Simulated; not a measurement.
**Magnetic starts on FeS2 (Marcasite)**

Several magnetic starts are tried on FeS2 (Marcasite).

Program: an electronic-structure code. Level of theory: PBE with U = 4.05 eV on Fe d; plane waves, collinear spin, no spin–orbit coupling. Results are calculated unless marked as measured.

The database entry behind the starting cell differs from later determinations by our own check (an axis about 0.6 % short against later determinations), so it need not match the best structure at ambient conditions.

In doubt: warnings of the run leave room for a lower electronic state (step 4), so energies may not be the lowest and differences between runs may mislead.

## Step 1: The starting structure

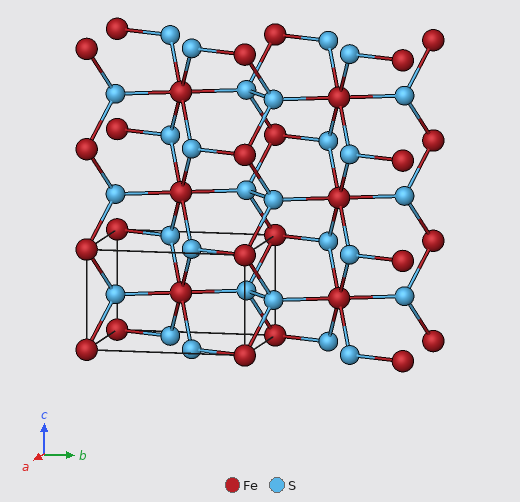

The starting structure, seen slightly off an axis (iron red, sulfur blue). 1×2×3 cells are drawn. Some periodic images of atoms are drawn too.

## Step 2: A first run with parallel moments

One run in the crystal's own cell, under PBE with U = 4.05 eV on Fe d, shows which elements keep a moment. Transition or f elements with 0.3 μB or more enter the spin model; moments induced on other atoms do not.

File input.yaml:

```yaml
crystal:
  lattice:
    - [4.44, 0.0, 0.0]
    - [0.0, 5.39, 0.0]
    - [0.0, 0.0, 3.37]
  atoms:
    - { symbol: Fe, position: [0.0, 0.0, 0.0], spin: 4.0 }
    - { symbol: Fe, position: [0.5, 0.5, 0.5], spin: 4.0 }
    - { symbol: S, position: [0.203, 0.375, 0.0] }
    - { symbol: S, position: [0.297, 0.875, 0.5] }
    - { symbol: S, position: [0.797, 0.625, 0.0] }
    - { symbol: S, position: [0.703, 0.125, 0.5] }
magnetization:
  spin_polarized: true
kpoints:
  mp_grid: { grid: [6, 5, 8] }
hamiltonian:
  xc: pbe
  hubbard: { sites: [{ species: Fe, l: d, u_eff: 4.05 }] }
scf:
  occupations: { method: fermi_dirac, width: 0.05 }
output:
  eigenvalues: true
```

The run is started by

```console
dft run input.yaml --threads 4 --pin off --max-ram 9216MiB --backend cpu --events-out ev --progress --plain --runs-dir out
```

Numbers of over 12 decimals in the logs are rounded to 6 here.

The program printed:

```text
Fe: projections on atomic orbitals take those of the free atom [Ne] 3s2 3p6 3d6 4s2, of charge +0.00 (hamiltonian.pseudopotentials.projection_atoms); the dataset's partial waves leave at most 1.1e-6 of an orbital's norm unspanned inside its sphere
S: projections on atomic orbitals take those of the free atom [Ne] 3s2 3p4, of charge +0.00 (hamiltonian.pseudopotentials.projection_atoms); the dataset's partial waves leave at most 1.6e-7 of an orbital's norm unspanned inside its sphere
Engine: dft, aarch64-unknown-linux-gnu
Pseudopotentials: kind: paw
Pseudopotential: Fe, paw, valence charge 16, recommended cutoff 420 eV (normal), Fe.paw
Pseudopotential: S, paw, valence charge 6, recommended cutoff 420 eV (normal), S.paw
Functional definition: PBE
  parameter kappa = 0.804
  parameter beta = 0.066725
  exchange = pbe_x(kappa = kappa, mu = beta*pi^2/3)
  correlation = pbe_c(beta = beta)
Crystal: 6 atoms, lattice volume = 80.649 Å³
Basis set: ecut = 420 eV, 1587 PW (Γ)
Bands: 39, of which v1, the nominal top of the filled ones, is band 28 counted from 1 (27 counted from 0)
Symmetry: 8 space group operations
Space group: Pnnm (ITA 58), of the structure as read, at distance tolerance 4.3e-5 Å
Magnetic group: BNS 58.393 (UNI 491), of the structure as read, at distance tolerance 4.3e-5 Å
k-points: 60 of 240
Non-local potential: Fe, projectors of the file, l = 0: 3, l = 1: 2, l = 2: 3, l = 3: 1
Non-local potential: S, projectors of the file, l = 0: 2, l = 1: 2, l = 2: 2
PAW form: soft (Blöchl's): semilocal exchange-correlation on the pseudo side does not see the compensation charge
PAW one-centre angular grid: Fe, 590 points (default); XC on 64 Gauss nodes
PAW one-centre angular grid: S, 110 points (default); XC on 64 Gauss nodes
Initial density: superposition of atomic densities (chi_scale 0.1, normalization cell, long waves kept (reshape's long-wave potential 0.00 eV rms))
Starting moments: Σ|m| = 8 μB on 2 of 6 sites
Initial wavefunctions: pseudopotential atomic-orbital guess
Functional: x = pbe(κ = 0.804, μ = 0.219515), c = pbe(β = 0.066725)
SCF iter   1: F=—  HF=-12562.892612 eV  |F-HF|=—  |Δ(HF+E_count)|=         —  Δρ=8.71e-2 (↑3.57e-2 ↓8.71e-2)  dr2=6.52e0  dr2_m=2.17e0  M=5.327 μB ∫|m|=5.909 μB  β_m=0.30  ethr=3.10e-3  ⟨swp⟩=6.7  Hψ=19589  notcnv=0  defer=13
preconditioner: auto → Kerker (q_TF=auto, 2.567 Å⁻¹)  [metal: Δε(μ)=0.007 eV  Ē_g=10.729 eV  σ=0.050 eV  W_gap=0.04  n_scr=20 (ndim 8)  ℏωp=26.2 eV  f_vac=0.000  D(μ)=7.41/eV (n_scr^D=86)]
spin=Collinear: Kerker preconditioning applied to the charge; magnetization (m = ρ↑ − ρ↓) channel mixes plain (no charge-response kernel on spin).
[...]
k-points: 84 of 240
[...]
spin=Collinear: Resta preconditioning applied to the charge; magnetization (m = ρ↑ − ρ↓) channel mixes plain (no charge-response kernel on spin).
[...]
SCF 7 converged in 4 iterations: F = -12566.118117 eV  dr2 = 5.97e-8
an SCF along what the orbitals of the run's state read of its open shells (or to have them read: on a GPU, or by another smearing), with 4 of the crystal's symmetry operations given up (84 k-points in place of 60), reached no lower state that the run goes on to. This is no proof of a minimum
WARN: the starting moments were not kept: the SCF closed with an absolute magnetisation of 2.4e-5 μB, where they sum to 8 μB in size (2 sites). That is at most 0.1 of that sum. Measured as dr2_m measures the in/out step, that magnetisation stands 1.7e-10 eV from none, at or under the dr2_threshold of 1.0e-7 eV: it is no larger than a step whose dr2_m would equal this threshold. The system may hold no moment; this SCF [...]
SCF converged after 4 iterations
Magnetization: 0.0000 μB (28.0000 up, 28.0000 down)
Absolute magnetization: 0.0000 μB (∫|ρ↑−ρ↓|, with the PAW one-centre terms)
Spin contamination: 0.0000 ħ² per cell (⟨S²⟩ above its minimum at these occupations)
Per-site moments (μB) at R_I (Å): [(-2.0822877671100395e-6, 0.912905), (-2.0822877670907597e-6, 0.912905), (9.672194054546502e-7, 0.912905), (9.672194054475909e-7, 0.912905), (9.672194054546496e-7, 0.912905), (9.672194054475917e-7, 0.912905)]
Free energy (F): -12566.118117 eV
Harris-Foulkes:  -12566.118117 eV  (|F-HF|=1.82e-11)
Internal energy: -12566.118117 eV  (E = F + TS)
E sigma→0 (E₀):  -12566.118117 eV
Entropy (-TS):   -0.000000 eV (-0.000 meV/atom)
Fermi energy:    12.983850 eV
--- Per-component energies (eV) ---
  E_band       = -487.246445
  E_kinetic    = 1148.784201
  E_local      = -6160.708530  (includes V_loc(G=0)·N_el)
  E_nonlocal   = 545.273495
  E_hartree    = 2635.885655
  E_xc         = -630.654848
  E_vxc        = -662.554575  (∫ρ·V_xc dr)
  E_hubbard    = 5.591790  (on-site DFT+U / exact-exchange correction)
  E_vhub       = -17.199794  (the Hubbard potential's part of the band-sum identity)
  E_paw        = -5131.148645  (= ΣΔE_a)
  E_vpaw       = -612.614816  (= ΣTr[D̂ρ^β])
  E_aug_tail   = 0.001675  (compensation charges beyond the density's cutoff)
  E_ewald      = -4979.142911
  E_smearing   = -0.000000  (= −TS)
  E_closure    = 0.000000  (closes the sum)
  Σ components = -12566.118117   (vs F -12566.118117, Δ=0.00e0)
--- Band table (eV; the first three rows and the last of 120) ---
  k-point 0 ↑: bands = [... 24 lower, 10.8470, 10.8733, 11.2770, 11.5047, 13.8472, 14.4121, 15.3657, 16.1019, ... 7 higher]
  k-point 1 ↑: bands = [... 24 lower, 10.7684, 10.7689, 11.5005, 11.5978, 13.9086, 14.5133, 15.2027, 15.9499, ... 7 higher]
  k-point 2 ↑: bands = [... 24 lower, 10.7356, 10.7822, 11.4127, 11.5544, 14.0275, 14.5088, 14.6550, 15.6634, ... 7 higher]
  k-point 59 ↓: bands = [... 24 lower, 10.9339, 10.9339, 11.0169, 11.0169, 14.1856, 14.1856, 15.0688, 15.0688, ... 7 higher]
Occupation matrices written to <dir>
```

Elapsed: 4.4 min, on 4 threads of Arm Neoverse V2, shared host; peak memory 1.6 GiB; 17 min of CPU time.

Reading the cycles: dr2 is the Hartree energy of the density residual (eV), the measure of convergence; HF is the Harris–Foulkes estimate of the energy, which meets the free energy F at convergence.

No atom keeps a moment above 0.05 μB.

The run ends non-magnetic; no element reaches 0.3 μB.

## Step 3: Parallel+ start

The parallel start is run again with a narrower occupation width, which is kinder to small moments.

Changes to input.yaml since step 2:

```diff
@@ -20,3 +20,3 @@
 scf:
-  occupations: { method: fermi_dirac, width: 0.05 }
+  occupations: { method: fermi_dirac, width: 0.04 }
 output:
```

The program printed:

```text
[...]
Crystal: 6 atoms, lattice volume = 80.649 Å³
Basis set: ecut = 420 eV, 1587 PW (Γ)
Bands: 39, of which v1, the nominal top of the filled ones, is band 28 counted from 1 (27 counted from 0)
[... 1 set-up line left out ...]
[...]
k-points: 60 of 240
[...]
Starting moments: Σ|m| = 8 μB on 2 of 6 sites
[...]
SCF iter   1: F=—  HF=-12562.881781 eV  |F-HF|=—  |Δ(HF+E_count)|=         —  Δρ=8.67e-2 (↑3.56e-2 ↓8.67e-2)  dr2=6.47e0  dr2_m=2.14e0  M=5.343 μB ∫|m|=5.915 μB  β_m=0.30  ethr=3.10e-3  ⟨swp⟩=6.8  Hψ=19750  notcnv=0  defer=5
[...]
SCF iter  23: F=-12565.003526 eV  HF=-12565.003526 eV  |F-HF|=3.04e-8  |Δ(HF+E_count)|=   2.00e-6  Δρ=8.03e-6 (↑4.13e-6 ↓8.03e-6)  dr2=3.15e-8  dr2_m=1.41e-8  M=3.995 μB ∫|m|=4.664 μB  ethr=1.35e-10  ⟨swp⟩=4.3  Hψ=15509  notcnv=0
SCF 1 converged in 23 iterations: F = -12565.003526 eV  dr2 = 3.15e-8
[...]
Symmetry: 4 space group operations
k-points: 78 of 240
[...]
SCF 2 converged in 7 iterations: F = -12565.003526 eV  dr2 = 1.39e-8
[...]
SCF 3 converged in 7 iterations: F = -12565.003526 eV  dr2 = 1.24e-9
[...]
SCF 4 converged in 8 iterations: F = -12566.118117 eV  dr2 = 6.08e-9
[...]
SCF 5 converged in 4 iterations: F = -12566.118117 eV  dr2 = 3.39e-11
[...]
Symmetry: 1 space group operations
k-points: 122 of 240 (time reversal used)
[...]
SCF 6 converged in 33 iterations: F = -12565.003526 eV  dr2 = 2.44e-8
[...]
k-points: 84 of 240
[...]
SCF 7 converged in 4 iterations: F = -12566.118117 eV  dr2 = 5.98e-8
[...]
SCF converged after 4 iterations
Magnetization: 0.0000 μB (28.0000 up, 28.0000 down)
Absolute magnetization: 0.0000 μB (∫|ρ↑−ρ↓|, with the PAW one-centre terms)
[...]
Per-site moments (μB) at R_I (Å): [(-1.3314323120749433e-6, 0.912905), (-1.3314323121354719e-6, 0.912905), (6.22676058919131e-7, 0.912905), (6.226760589263492e-7, 0.912905), (6.22676058919131e-7, 0.912905), (6.226760589263488e-7, 0.912905)]
Free energy (F): -12566.118117 eV
[...]
Internal energy: -12566.118117 eV  (E = F + TS)
E sigma→0 (E₀):  -12566.118117 eV
Fermi energy:    12.986789 eV
[...]
--- Band table (eV; the first three rows and the last of 120) ---
  k-point 0 ↑: bands = [... 24 lower, 10.8470, 10.8733, 11.2770, 11.5047, 13.8472, 14.4121, 15.3657, 16.1019, ... 7 higher]
  k-point 1 ↑: bands = [... 24 lower, 10.7684, 10.7689, 11.5005, 11.5978, 13.9086, 14.5133, 15.2027, 15.9499, ... 7 higher]
  k-point 2 ↑: bands = [... 24 lower, 10.7356, 10.7822, 11.4127, 11.5544, 14.0275, 14.5088, 14.6550, 15.6634, ... 7 higher]
  k-point 59 ↓: bands = [... 24 lower, 10.9339, 10.9339, 11.0169, 11.0169, 14.1856, 14.1856, 15.0688, 15.0688, ... 7 higher]
Occupation matrices written to <dir>
```

It took 4.3 min on 4 threads; peak memory 1.6 GiB.

No atom keeps a moment above 0.05 μB.

The run ends non-magnetic.

## Step 4: Compensated +− start

Some crystals lose a parallel moment but keep an opposed one, so this pattern is tried.

Changes to input.yaml since step 3:

```diff
@@ -7,3 +7,3 @@
     - { symbol: Fe, position: [0.0, 0.0, 0.0], spin: 4.0 }
-    - { symbol: Fe, position: [0.5, 0.5, 0.5], spin: 4.0 }
+    - { symbol: Fe, position: [0.5, 0.5, 0.5], spin: -4.0 }
     - { symbol: S, position: [0.203, 0.375, 0.0] }
@@ -23 +23,5 @@
   eigenvalues: true
+  write_density: true
+  write_potential: true
+  elf: true
+  volumetric_format: npy
```

The program printed:

```text
[...]
Crystal: 6 atoms, lattice volume = 80.649 Å³
Basis set: ecut = 420 eV, 1587 PW (Γ)
Bands: 39, of which v1, the nominal top of the filled ones, is band 28 counted from 1 (27 counted from 0)
[... 1 set-up line left out ...]
[...]
k-points: 80 of 240
[...]
Starting moments: Σ|m| = 8 μB on 2 of 6 sites
[...]
k-point 1 ↑: bands = [... 24 lower, 10.8858, 10.9552, 11.5986, 13.4954, 14.0121, 14.6866, 14.9651, 15.4343, ... 7 higher]
  k-point 2 ↑: bands = [... 24 lower, 10.3858, 10.6997, 11.5274, 13.6161, 13.6331, 14.1692, 15.2494, 15.3849, ... 7 higher]
  k-point 79 ↓: bands = [... 24 lower, 10.3723, 10.9492, 11.6072, 13.8712, 14.0293, 14.3324, 14.3765, 15.2466, ... 7 higher]
Occupation matrices written to <dir>
[key lines of the parts left out:]
SCF converged after 36 iterations
Magnetization: -0.0000 μB (28.0000 up, 28.0000 down)
Free energy (F): -12564.857445 eV
Fermi energy:    13.588632 eV
```

Elapsed: 3 min, on 4 threads; peak memory 1.7 GiB.

Spin moment in the sphere by atom:

```csv
atom,spin moment in the sphere (μB)
Fe1,1.99
Fe2,-1.99
S3,-0.02
S4,0.02
S5,-0.02
S6,0.02
```

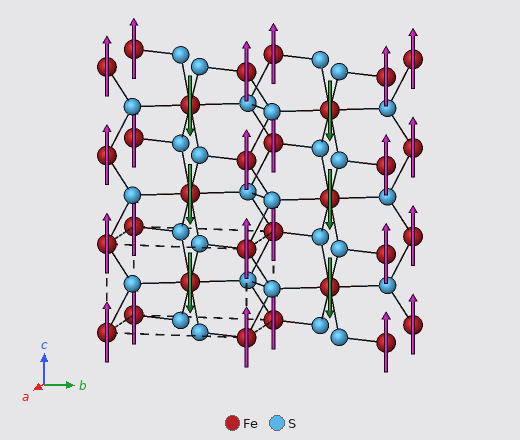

Spin moment in the sphere as arrows, the longest 1.99 μB. Up and down stand for the sign. Arrows give size and sign along the axis of quantisation, drawn up and down the page. The two directions have two colours. 1×2×3 cells are drawn. Some periodic images of atoms are drawn too.

The run ends antiferromagnetic.

## Step 5: Compensated q=(1/2,0,0) +−+− start

Some crystals lose a parallel moment but keep an opposed one, so this pattern is tried.

File input.yaml:

```yaml
crystal:
  lattice:
    - [8.88, 0.0, 0.0]
    - [0.0, 5.39, 0.0]
    - [0.0, 0.0, 3.37]
  atoms:
    - { symbol: Fe, position: [0.0, 0.0, 0.0], spin: 4.0 }
    - { symbol: Fe, position: [0.5, 0.0, 0.0], spin: -4.0 }
    - { symbol: Fe, position: [0.25, 0.5, 0.5], spin: 4.0 }
    - { symbol: Fe, position: [0.75, 0.5, 0.5], spin: -4.0 }
    - { symbol: S, position: [0.1015, 0.375, 0.0] }
    - { symbol: S, position: [0.6015, 0.375, 0.0] }
    - { symbol: S, position: [0.1485, 0.875, 0.5] }
    - { symbol: S, position: [0.6485, 0.875, 0.5] }
    - { symbol: S, position: [0.3985, 0.625, 0.0] }
    - { symbol: S, position: [0.8985, 0.625, 0.0] }
    - { symbol: S, position: [0.3515, 0.125, 0.5] }
    - { symbol: S, position: [0.8515, 0.125, 0.5] }
magnetization:
  spin_polarized: true
kpoints:
  mp_grid: { grid: [3, 5, 8] }
hamiltonian:
  xc: pbe
  hubbard: { sites: [{ species: Fe, l: d, u_eff: 4.05 }] }
scf:
  occupations: { method: fermi_dirac, width: 0.04 }
output:
  eigenvalues: true
```

The program printed:

```text
Fe: projections on atomic orbitals take those of the free atom [Ne] 3s2 3p6 3d6 4s2, of charge +0.00 (hamiltonian.pseudopotentials.projection_atoms); the dataset's partial waves leave at most 1.1e-6 of an orbital's norm unspanned inside its sphere
[...]
E_vhub       = -35.745248  (the Hubbard potential's part of the band-sum identity)
  E_paw        = -10267.787605  (= ΣΔE_a)
  E_vpaw       = -1233.339840  (= ΣTr[D̂ρ^β])
  E_aug_tail   = 0.003336  (compensation charges beyond the density's cutoff)
  E_ewald      = -9958.285822
  E_smearing   = -0.013360  (= −TS)
  E_closure    = 0.000000  (closes the sum)
  Σ components = -25130.944384   (vs F -25130.944384, Δ=0.00e0)
End of that report.
Error: SIGTERM received: cancelled by the caller after 16 completed SCF iterations
[key lines of the parts left out:]
Magnetization: 3.9972 μB (57.9986 up, 54.0014 down)
Free energy (F): -25130.944384 eV
Fermi energy:    13.581381 eV
```

Run time: 5.3 min. Hardware: 4 threads; peak memory 2.4 GiB.

The run was stopped unfinished when the time set aside for it ran out, so what it printed is not taken as a result.

## Step 6: Summary of results

```
start “parallel ++”    : non-magnetic, largest moment 0 μB, 0.0 meV an atom
start “compensated +−” : antiferromagnetic, largest moment 1.99 μB, 211.3 meV an atom
```

**Reading.** FeS2 (Marcasite) kept no moment of 0.3 μB in the first parallel run. Of the further starts the lowest ends non-magnetic. Energies are taken at zero occupation width, and those of different cells carry their own mesh errors.

[Logs and program files are shortened in this print: banners, set-up blocks, solver, clock and traceback lines can be left out without a mark of their own.]

[Logs are printed without paths, hosts, clocks, repeated set-up lines and the standing remarks that a program may print on its own settings, such as how far it seeks lower states.]

[Hosts, paths, dates, database ids (printed as entryN), source tags and the programs' standing remarks are cut or masked in the printed files.]

[Where a cell is said to come from a database of computed structures, the database is the Materials Project.]
